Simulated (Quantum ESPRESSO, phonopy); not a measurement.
# LiBr (Fm-3m): phonons against volume, part 8 of 8

Wanted: mode Grüneisen parameters of LiBr and a free-energy fit over volumes.

What experiment has found for this phase:
- volume expansion coefficient 149.4 1e-6/K and heat capacity C_P per formula unit 48.9 J/mol/K near room temperature (given in “High-Throughput Prediction of Finite-Temperature Properties using the Quasi-Harmonic Approximation”, 2016, arXiv:1603.06924)
- volume expansion coefficient 146.7 1e-6/K near room temperature (given in “Descriptors for thermal expansion in solids”, 2017, arXiv:1701.03966)

Quantum ESPRESSO 7.5; DFT LDA, scalar-relativistic, plane waves, PseudoDojo norm-conserving pseudopotentials.

So far. Step 28 (Lattice dynamics at this volume, V/V0 1.085): The time given is that of the 2 pw.x runs on displaced cells behind this step.

## (29) How the modes move with volume

This step: DFT LDA, scalar-relativistic, plane waves, PseudoDojo norm-conserving pseudopotentials (phonopy 4.10.0).

Numbers from this step:

| Quantity | Value |
| --- | --- |
| share of modes with a negative Grüneisen parameter | 0 |

Mean Grüneisen, by row:

| T (K) | heat-capacity-weighted mean | root mean square |
| --- | --- | --- |
| 50 | 1.595 | 1.692 |
| 100 | 1.775 | 1.892 |
| 200 | 1.835 | 1.955 |
| 300 | 1.842 | 1.962 |
| 500 | 1.844 | 1.965 |
| 800 | 1.845 | 1.965 |

Mean mode Grueneisen parameter against wavenumber:

```csv
wavenumber (cm⁻¹),mean mode Grueneisen parameter
6,-
44,1.48
81,1.59
131,1.47
168,-
206,2.79
243,2.18
293,1.47
331,1.14
368,0.985
```

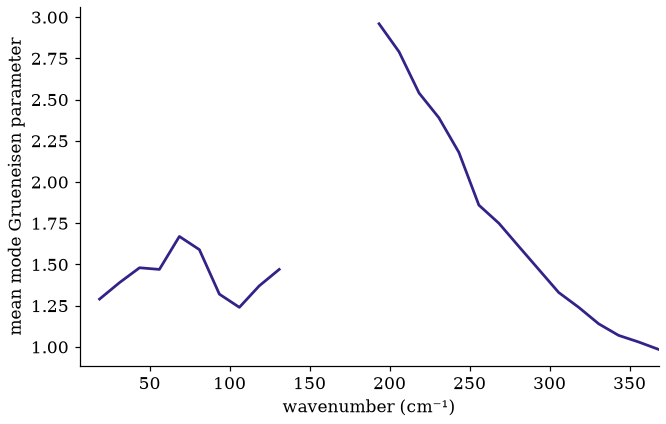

Mean mode Grueneisen parameter, plotted against wavenumber.

Volume series, by row:

```
 V/V0  V (Å³/atom)  pressure (GPa)  E - E0 (meV/atom)  gap (eV)  zero-point energy (meV/atom)  lowest on the path (cm⁻¹)  highest at Gamma without the LO-TO term (cm⁻¹)
 0.98        18.34           0.694               0.81     5.259                         32.34                          0                                           208.6
    1        18.71           -0.01                  0     5.152                         31.13                          0                                           196.2
 1.02        19.08          -0.642              0.749      5.05                         29.95                          0                                           183.9
 1.04        19.46          -1.208              2.896     4.954                         28.81                          0                                           171.8
 1.06        19.83          -1.717              6.298     4.862                         27.68                          0                                           159.7
1.085         20.3           -2.28              12.12     4.754                         26.31                          0                                           144.5
```

Table of optical frequency at Gamma without the LO-TO term, mode 4 by V/V0:

```csv
V/V0,"optical frequency at Gamma without the LO-TO term, mode 4 (cm⁻¹)"
0.9800,209
1.0000,196
1.0200,184
1.0400,172
1.0600,160
1.0850,144
```

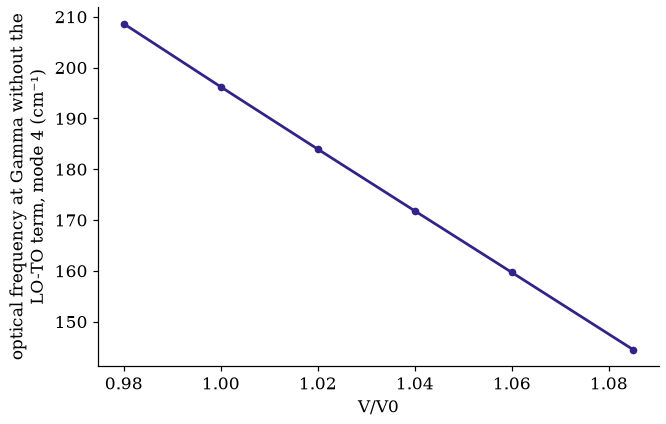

Optical frequency at Gamma without the LO-TO term, mode 4, plotted against V/V0.

Grüneisen at points, by row:

```csv
point,branch,frequency (cm⁻¹),mode Grüneisen parameter
Γ,4,196.2,3.15
Γ,6,347.4,1.03
X,1,77.9,0.57
X,3,114.7,0.55
X,4,205.2,3.03
X,6,221.5,2.77
U,1,77.9,1.36
U,2,104.7,1.4
U,3,106.1,0.7
U,4,199.8,3.01
U,5,235.7,2.4
U,6,258.2,1.87
K,1,77.9,1.36
K,2,104.7,1.4
K,3,106.1,0.7
K,4,199.8,3.01
K,5,235.7,2.4
K,6,258.2,1.87
L,1,76.6,2.42
L,3,130.9,1.5
L,4,215,2.4
L,6,374.3,0.96
W,1,96.3,1.9
W,2,98.7,0.69
W,4,230.4,2.17
W,5,232.1,2.45
```

## (30) Quasi-harmonic fit by phonopy

Numbers from this step:

* volume expansion coefficient at 300 K: 160.7 1e-6/K
* isothermal bulk modulus at 300 K: 25.38 GPa
* C_P at 300 K: 25.93 J/mol-atom/K
* Grüneisen parameter at 300 K: 2.038

Energy (each curve on its own zero) against volume; values in meV/atom:

```csv
volume (Å³/atom),static,F at 0 K,F at 300 K,F at 600 K
18.336,0.81,3.78,8.71,15.9
18.710,0,1.76,4.86,9.32
19.084,0.75,1.33,2.53,4.2
19.458,2.9,2.33,1.55,0.36
19.833,6.3,4.61,1.76,-2.38
20.300,12.1,9.06,3.46,-4.53
```

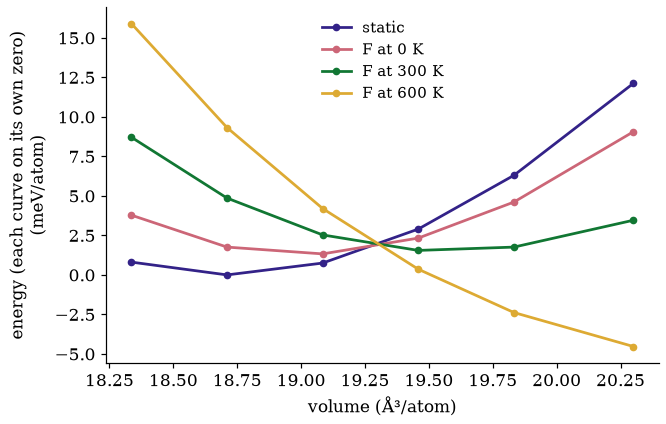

Energy (each curve on its own zero) against volume.

Phonopy-qha, vinet fit of F(V) at each temperature; no electronic free energy. Qha vinet, by row:

| T (K) | fitted volume (Å³/atom) | alpha_V (1e-6/K) | B_T (GPa) | C_P (J/mol-atom/K) | Grueneisen |
| --- | --- | --- | --- | --- | --- |
| 75 | 19.04 | 64.1 | 31.19 | 13.07 | 1.759 |
| 100 | 19.08 | 84.77 | 30.72 | 16.51 | 1.837 |
| 125 | 19.12 | 100.5 | 30.17 | 18.99 | 1.884 |
| 150 | 19.17 | 112.7 | 29.58 | 20.77 | 1.915 |
| 175 | 19.23 | 122.5 | 28.95 | 22.11 | 1.938 |
| 200 | 19.29 | 131 | 28.29 | 23.14 | 1.958 |
| 225 | 19.36 | 138.7 | 27.61 | 23.99 | 1.977 |
| 250 | 19.43 | 146 | 26.89 | 24.7 | 1.996 |
| 275 | 19.5 | 153.3 | 26.15 | 25.34 | 2.017 |
| 300 | 19.58 | 160.7 | 25.38 | 25.93 | 2.038 |
| 325 | 19.66 | 168.5 | 24.58 | 26.5 | 2.06 |
| 350 | 19.74 | 176.9 | 23.76 | 27.07 | 2.085 |
| 375 | 19.83 | 186 | 22.9 | 27.66 | 2.111 |
| 400 | 19.93 | 196 | 22.02 | 28.28 | 2.139 |
| 425 | 20.03 | 207.2 | 21.11 | 28.95 | 2.169 |

Volume expansion coefficient, phonopy-qha, Vinet against temperature:

```csv
temperature (K),"volume expansion coefficient, phonopy-qha, Vinet (1e-6/K)"
75,64.1
100,84.8
125,101
150,113
175,123
200,131
225,139
250,146
275,153
300,161
325,169
350,177
375,186
400,196
425,207
```

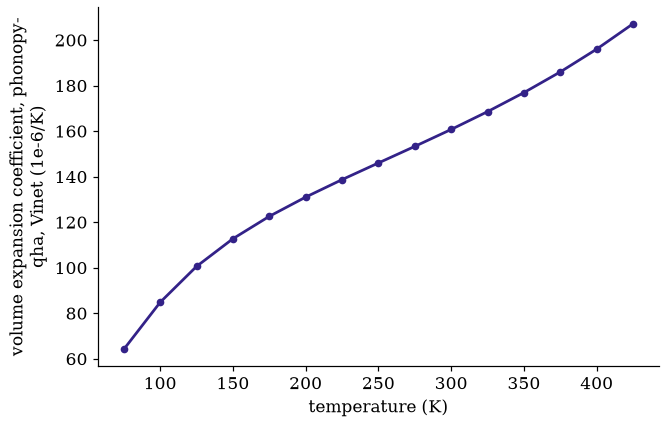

Volume expansion coefficient, phonopy-qha, Vinet against temperature.

The fit gives a volume expansion of 161 × 10⁻⁶/K at 300 K.

## (31) What came out

| Property | Result |
| --- | --- |
| volume expansion coefficient at 300 K | 160.7 1e-6/K |
| isothermal bulk modulus at 300 K | 25.38 GPa |
| C_P at 300 K | 25.93 J/mol-atom/K |
| Grüneisen parameter at 300 K | 2.038 |
| mean mode Grüneisen parameter at 300 K | 1.84 |

Near room temperature LiBr expands by 161 × 10⁻⁶/K in volume by LDA, with C_P = 25.9 J/(mol K) per mole of atoms and B_T = 25.4 GPa. The q-mesh is coarse, and the expansion can converge slowly with it. The table stops at 425 K because beyond it the fitted volume comes within 1 % of the largest computed cell, where the fit loses its support. C_P at room temperature is 104 % of the classical 3R an atom. A measured volume expansion coefficient near room temperature is 149.4 1e-6/K (arXiv:1603.06924); the calculated 161 1e-6/K differs by +8 %. A measured heat capacity per formula unit near room temperature is 48.9 J/mol/K (arXiv:1603.06924); the calculated 51.9 J/mol/K differs by +6 %. The heat-capacity-weighted Grüneisen parameter goes from 1.59 at 50 K to 1.84 at 800 K. Weighting γ by the density of states and each mode's heat capacity at 300 K, modes below 130 cm⁻¹ give about 42 % of the sum of γC that drives the expansion, those up to 250 cm⁻¹ 49 % and the rest 10 %. Among the labelled points γ is largest for branch 4 at Γ (196 cm⁻¹, 3.1) and smallest for branch 3 at X (115 cm⁻¹, 0.55). The supercell is small: only its own wavevectors are exact, and branches between them are interpolated and can be misplaced.

Measured cost of this study's runs, whether or not they are used above (LDA, LiBr, cutoff 74 Ry), on shared hosts:

| program | run | atoms | k-mesh | supercell | hardware | runs | wall time |
| --- | --- | --- | --- | --- | --- | --- | --- |
| Quantum ESPRESSO's pw.x | SCF | 2 | 6×6×6 | – | 8 MPI ranks of Arm Neoverse V1 | 1 | 2 s |
| Quantum ESPRESSO's pw.x | cell relaxation | 2 | 8×8×8 | – | 8 MPI ranks of Arm Neoverse V1 | 1 | 15 s |
| Quantum ESPRESSO's pw.x | SCF | 2 | 8×8×8 | – | 8 MPI ranks of Arm Neoverse V1 | 6 | 2.2 to 3 s each |
| Quantum ESPRESSO's ph.x | phonons by linear response | 2 | 8×8×8 | – | 8 MPI ranks of Arm Neoverse V1 | 6 | 27 to 32 s each |
| Quantum ESPRESSO's pw.x | SCF | 16 in the unit cell | 3×3×3 | 2×2×2 | 4 MPI ranks of Arm Neoverse V1 | 7 | 62 to 71 s each |

Each time is that of one step. Some steps read the files of earlier runs, which need not all be listed here.

[Logs are printed without paths, hosts, clocks, repeated set-up lines and the standing remarks that a program may print on its own settings, such as how far it seeks lower states.]

[Hosts, paths, dates, database ids (printed as entryN), source tags and the programs' standing remarks are cut or masked in the printed files.]

[A step with changed settings may run another functional than the one named; its input shows which.]

[Of the runs on displaced cells, only some may be shown.]
